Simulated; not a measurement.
**SiH4 (singlet): one geometry, many settings at distance H1–H2 along a hydrogen transfer = 0.934 Å**

What do other methods and options give for SiH4 (singlet) at this geometry, and how long do they take?

Program: an electronic-structure code, Gaussian basis. Level of theory: the settings change from run to run. These are calculated values, not measurements.

4 further runs of the same task are left out: 4 that didn't finish.

## (1) The system

The geometry derives from fragments relaxed apart (PBE0/def2-TZVP) and kept rigid, so it is no stationary point. A hydrogen atom is moved between rigid fragments.

5 atoms, charge 0, spin multiplicity 1.

Atoms are counted from 1 here; the program's logs count them from 0.

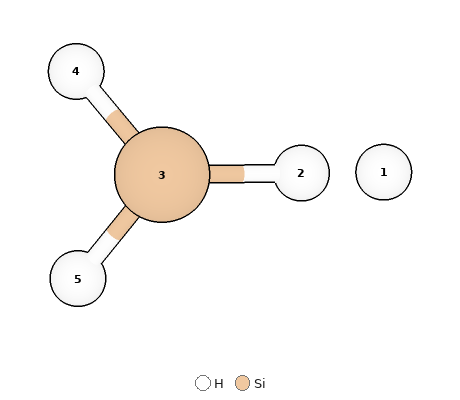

The structure; hydrogen white, silicon light orange; atoms are numbered from 1 in the order of the file.

## (2) FCI/STO-3G

Contents of in.yaml:

```yaml
crystal:
  periodic: [false, false, false]
  atoms:
    - {symbol: H, position_ang: [-2.425816, 0.054876, 0.000000]}
    - {symbol: H, position_ang: [-1.491816, 0.054876, 0.000000]}
    - {symbol: Si, position_ang: [0.090184, 0.054876, 0.000000]}
    - {symbol: H, position_ang: [0.702364, -0.819409, 1.090012]}
    - {symbol: H, position_ang: [0.702364, -0.819409, -1.090012]}
basis:
  gaussian: {orbitals: STO-3G}
correlation: {method: fci, electrons: outside_noble_gas}
scf: {lower_state_search: full}
output: {forces: true}
```

On the command line:

```sh
> dft run in.yaml --threads 1 --pin off --events-out ev --progress --plain --max-ram 2393MiB
```

The log of the run:

```text
Functional definition: HF
  name "HF"
  cite "Fock, Z. Phys. 61, 126 (1930) doi:10.1007/BF01340294"
  parent pbe
  exchange = exact_x
  correlation = 0
198 factors; integrals over basis functions are off by at most 4.2e-8 eV
mean field evaluation 1: about -7828.5316 eV, gradient 8.7e0 eV
mean field evaluation 2: about -7828.5442 eV, gradient 8.6e0 eV
mean field evaluation 4: about -7828.9382 eV, gradient 5.5e-1 eV
mean field evaluation 8: about -7828.9415 eV, gradient 8.7e-5 eV
mean field -7828.94150358 eV, -287.7082936095 hartree, gradient 2.5e-6 eV, S^2 0.000000; 0 other end points of the search recorded, 0 dependent functions left out; unrestricted orbitals would lower it
mean field evaluation 16: about -7829.2926 eV, gradient 5.9e-1 eV
5 core orbitals not correlated: weight in the atoms' cores, before any rotation towards them, 1.000 or more for the frozen orbitals, at most 0.000 for the correlated occupied ones
reference -7828.94150358 eV, -287.7082936095 hartree; 4, 4 occupied and 4, 4 virtual orbitals, 198 factors
state -7831.47863108 eV, -287.8015313252 hartree
the calculation of the forces begins
Total energy: -7831.47863108 eV, -287.8015313252 hartree
Atom 0 at    -2.425816     0.054876     0.000000 Å, force     1.547140    -0.589370     0.000000 eV/Å
Atom 1 at    -1.491816     0.054876     0.000000 Å, force    -4.408469     0.417865     0.000000 eV/Å
Atom 2 at     0.090184     0.054876     0.000000 Å, force     4.355352    -0.619781    -0.000000 eV/Å
Atom 3 at     0.702364    -0.819409     1.090012 Å, force    -0.747012     0.395643    -0.503587 eV/Å
Atom 4 at     0.702364    -0.819409    -1.090012 Å, force    -0.747012     0.395643     0.503587 eV/Å
Dipole moment:    -0.018157     0.042749    -0.000000 e Å
```

Wall time 0.63 s (1 thread of Arm Neoverse N1, shared host).

From the report: 2,500 determinants, symmetry A'.

## (3) BCCD(T) on RHF/6-31G*

in.yaml: that of step 2 with these lines changed.

```diff
@@ -9,5 +9,8 @@
 basis:
-  gaussian: {orbitals: STO-3G}
-correlation: {method: fci, electrons: outside_noble_gas}
-scf: {lower_state_search: full}
+  gaussian: {orbitals: "6-31G*"}
+magnetization: {spin_polarized: false}
+hamiltonian: {pseudopotentials: {relativity: none}}
+correlation: {method: bccd_t, electrons: valence}
+accuracy: high
+scf: {lower_state_search: off}
 output: {forces: true}
```

Launched as before.

The log of the run, shortened:

```text
Functional definition: HF
  name "HF"
  cite "Fock, Z. Phys. 61, 126 (1930) doi:10.1007/BF01340294"
  parent pbe
[...]
536 factors; integrals over basis functions are off by at most 3.8e-9 eV
[...]
mean field -7920.22457902 eV, -291.0628847581 hartree, gradient 2.3e-8 eV, S^2 0.000000; 0 other end points of the search recorded, 0 dependent functions left out; unrestricted orbitals would lower it
5 core orbitals not correlated: weight in the atoms' cores, before any rotation towards them, 1.000 or more for the frozen orbitals, at most 0.000 for the correlated occupied ones
reference -7920.22457902 eV, -291.0628847581 hartree; 4, 4 occupied and 18, 18 virtual orbitals, 536 factors
second order -2.63615333 eV of doubles, -0.00000000 eV of singles
cycle   1  -3.23846399 eV  change   -6.0e-1 eV  update   7.8e-2
[...]
cycle  23  -3.59673157 eV  change   9.4e-10 eV  update  8.4e-10
perturbative correction -0.10205574 eV, -0.0037504793 hartree
[...]
Total energy: -7923.92336633 eV, -291.1988126846 hartree
Atom 0 at    -2.425816     0.054876     0.000000 Å, force     0.956225    -0.646138     0.000000 eV/Å
Atom 1 at    -1.491816     0.054876     0.000000 Å, force    -3.241004     0.455380    -0.000000 eV/Å
Atom 2 at     0.090184     0.054876     0.000000 Å, force     3.187663     0.380074    -0.000000 eV/Å
Atom 3 at     0.702364    -0.819409     1.090012 Å, force    -0.451442    -0.094658     0.177254 eV/Å
Atom 4 at     0.702364    -0.819409    -1.090012 Å, force    -0.451442    -0.094658    -0.177254 eV/Å
Dipole moment:    -0.126914    -0.039261     0.000000 e Å
Checks for a lower state left out: starts, cluster_reference, orbital_swaps, neighbouring_geometries, increment
```

It took 1.5 s on 1 thread of Arm Neoverse N1, shared host.

From the report: correlation -3.6988 eV; largest double amplitude 0.19.

## (4) CCSDT(Q)/B/6-31G

in.yaml: that of step 3 with these lines changed.

```diff
@@ -9,8 +9,5 @@
 basis:
-  gaussian: {orbitals: "6-31G*"}
+  gaussian: {orbitals: 6-31G}
 magnetization: {spin_polarized: false}
-hamiltonian: {pseudopotentials: {relativity: none}}
-correlation: {method: bccd_t, electrons: valence}
-accuracy: high
-scf: {lower_state_search: off}
-output: {forces: true}
+hamiltonian: {xc: {name: PBE0}}
+correlation: {method: ccsdt_q_b, electrons: outside_noble_gas}
```

Launched as before.

The log of the run, shortened:

```text
Functional definition: PBE0
  name "PBE0"
  cite "Adamo & Barone, J. Chem. Phys. 110, 6158 (1999) doi:10.1063/1.478522"
  cite "Perdew, Burke & Ernzerhof, Phys. Rev. Lett. 77, 3865 (1996) doi:10.1103/PhysRevLett.77.3865"
  parent pbe
[...]
450 factors; integrals over basis functions are off by at most 8.1e-8 eV
[...]
mean field -7933.91304734 eV, -291.5659266903 hartree, gradient 6.2e-7 eV, S^2 0.000000; 0 other end points of the search recorded, 0 dependent functions left out; unrestricted orbitals would lower it
[...]
5 core orbitals not correlated: weight in the atoms' cores, before any rotation towards them, 1.000 or more for the frozen orbitals, at most 0.000 for the correlated occupied ones
reference -7919.18416379 eV, -291.0246502036 hartree; 4, 4 occupied and 12, 12 virtual orbitals, 450 factors
second order -2.07333482 eV of doubles, -0.12996767 eV of singles
cycle   1  -2.65989653 eV  change   -4.6e-1 eV  update   7.4e-2
[...]
cycle  15  -3.04082460 eV  change   -8.2e-8 eV  update   4.5e-7
perturbative correction -0.00265457 eV, -0.0000975537 hartree
Total energy: -7922.22764296 eV, -291.1364960000 hartree
```

It took 1.6 s on 1 thread of Arm Neoverse N1, shared host.

From the report: correlation -3.0435 eV; T1 0.011; largest double amplitude 0.22. The orbitals are Kohn-Sham ones, so correlation energy and T1 don't compare with those on Hartree-Fock orbitals.

## (5) BCCD on UHF/def2-mTZVP

in.yaml: that of step 4 with these lines changed.

```diff
@@ -9,5 +9,6 @@
 basis:
-  gaussian: {orbitals: 6-31G}
-magnetization: {spin_polarized: false}
-hamiltonian: {xc: {name: PBE0}}
-correlation: {method: ccsdt_q_b, electrons: outside_noble_gas}
+  gaussian: {orbitals: def2-mTZVP}
+magnetization: {spin_polarized: true, initial_magnetization: 0}
+correlation: {method: bccd, electrons: all}
+scf: {lower_state_search: off}
+output: {forces: true}
```

Launched as before.

The log of the run, shortened:

```text
Functional definition: HF
  name "HF"
  cite "Fock, Z. Phys. 61, 126 (1930) doi:10.1007/BF01340294"
  parent pbe
[...]
329 factors; integrals over basis functions are off by at most 7.5e-4 eV
[...]
mean field -7921.18061248 eV, -291.0980183396 hartree, gradient 3.0e-6 eV, S^2 0.697561; 1 other end points of the search recorded, 0 dependent functions left out
reference -7921.18061248 eV, -291.0980183396 hartree; 9, 9 occupied and 25, 25 virtual orbitals, 329 factors
second order -3.09857914 eV of doubles, -0.00000000 eV of singles
cycle   1  -3.59998339 eV  change   -5.0e-1 eV  update   6.9e-2
[...]
cycle  24  -4.13369146 eV  change    6.6e-7 eV  update   8.1e-7
[...]
Total energy: -7925.31430394 eV, -291.2499286989 hartree
Atom 0 at    -2.425816     0.054876     0.000000 Å, force     1.105007    -0.639427    -0.000000 eV/Å
Atom 1 at    -1.491816     0.054876     0.000000 Å, force    -3.437515     0.450153    -0.000000 eV/Å
Atom 2 at     0.090184     0.054876     0.000000 Å, force     3.246591     0.348517     0.000000 eV/Å
Atom 3 at     0.702364    -0.819409     1.090012 Å, force    -0.457041    -0.079622     0.156348 eV/Å
Atom 4 at     0.702364    -0.819409    -1.090012 Å, force    -0.457041    -0.079622    -0.156348 eV/Å
Dipole moment:    -0.135800    -0.003157    -0.000000 e Å
Checks for a lower state left out: starts, cluster_reference, orbital_swaps, neighbouring_geometries, increment
```

Wall time 7 s (1 thread of Arm Neoverse N1, shared host).

From the report: ⟨S²⟩ of the determinant 0.698 (pure singlet: 0.00); correlation -4.1337 eV; largest double amplitude 0.17. The determinant is far from a pure spin state, so its energy mixes those of several spin states (harmless only where they are near-degenerate, as at dissociation).

## (6) All runs side by side

```tsv
level	correlated	functions	energy (eV)	time
FCI/STO-3G	outside noble gas	13	-7831.4786	0.63 s
BCCD(T) on RHF/6-31G*	valence	27	-7923.9234	1.5 s
CCSDT(Q)/B/6-31G (on PBE0 orbitals)	outside noble gas	21	-7922.2276	1.6 s
BCCD on UHF/def2-mTZVP	all	34	-7925.3143	7 s
```

## (7) What came out

| quantity | value |
| --- | --- |
| runs | 4 |
| quickest | FCI/STO-3G, 0.63 s |
| slowest | BCCD on UHF/def2-mTZVP, 7 s |

What this shows: Total energies in different bases, with other cores or another treatment of relativity can't be set against each other. BCCD on UHF/def2-mTZVP took 11 times as long as FCI/STO-3G; the jobs differ in more than the method.
